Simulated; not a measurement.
Input

```
crystal:
  lattice:
    - [1.2331880975, 0.7119814801, 8.2826151019]
    - [-1.2331880975, 0.7119814801, 8.2826151019]
    - [0.0, -1.4239629602, 8.2826151019]
  atoms:
    - { symbol: C, position: [0.91282692, 0.91282692, 0.91282692] }
    - { symbol: C, position: [0.24614994, 0.24614994, 0.24614994] }
    - { symbol: C, position: [0.75385006, 0.75385006, 0.75385006] }
    - { symbol: C, position: [0.08717308, 0.08717308, 0.08717308] }
basis:
  ecutwfc: 420
kpoints:
  mp_grid: { grid: [18, 18, 18] }
hamiltonian:
  xc: lda
scf:
  occupations: { method: gaussian, width: 0.01 }
output:
  forces: true
  stress: true
  eigenvalues: true
  write_density: true
  write_potential: true
  elf: true
  volumetric_format: npy
relax:
  adjacent_minimum: "off"
  f_tol: 0.005
  max_steps: 80
  cell: { stress_tol: 0.05 }
```

Run with:

```sh
dft run input.yaml --threads 2 --pin off --max-ram 5120MiB --backend cpu --events-out ev --progress --plain --runs-dir out
```

Below, planes, directions and counts refer to the conventional cell (a = 2.44 Å, b = 2.44 Å, c = 20.70 Å, α = 90.00°, β = 90.00°, γ = 120.00°).

The fields are those of the relaxed geometry.

Space group R-3m; a structure from a database of computed crystals, not necessarily the ambient phase.

All numbers below come from an electronic-structure code, DFT LDA, scalar-relativistic, plane waves, PAW.

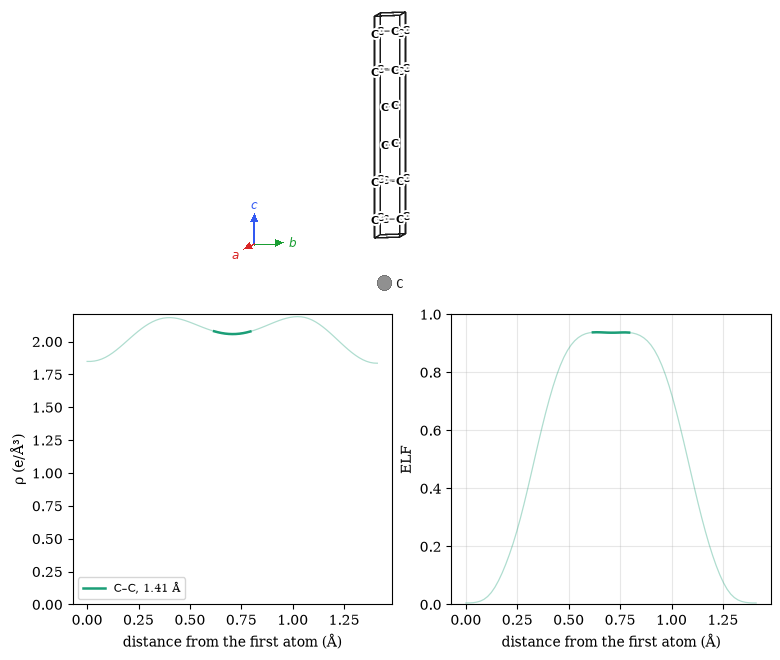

C. Valence electron density and ELF along straight lines between neighbouring atoms. Thin, pale parts lie inside the atomic spheres. The structure is drawn too.

The density is the valence pseudo-density of a PAW calculation; it isn't the true density close to the nuclei.

Question: What can be read from the curves?

Answer: C–C (1.41 Å): the density is about 2.1 e/Å³ at the midpoint; the ELF peaks at about 0.95 between the atoms: a covalent bond.

Timing: the LDA cell relaxation behind this (4 atoms in its input) needed 85 s (wall time) on 2 threads of AMD EPYC 9R45 (Zen 5), with a peak memory of 0.61 GiB. The host was shared, so the time is rough. The program was a development build.
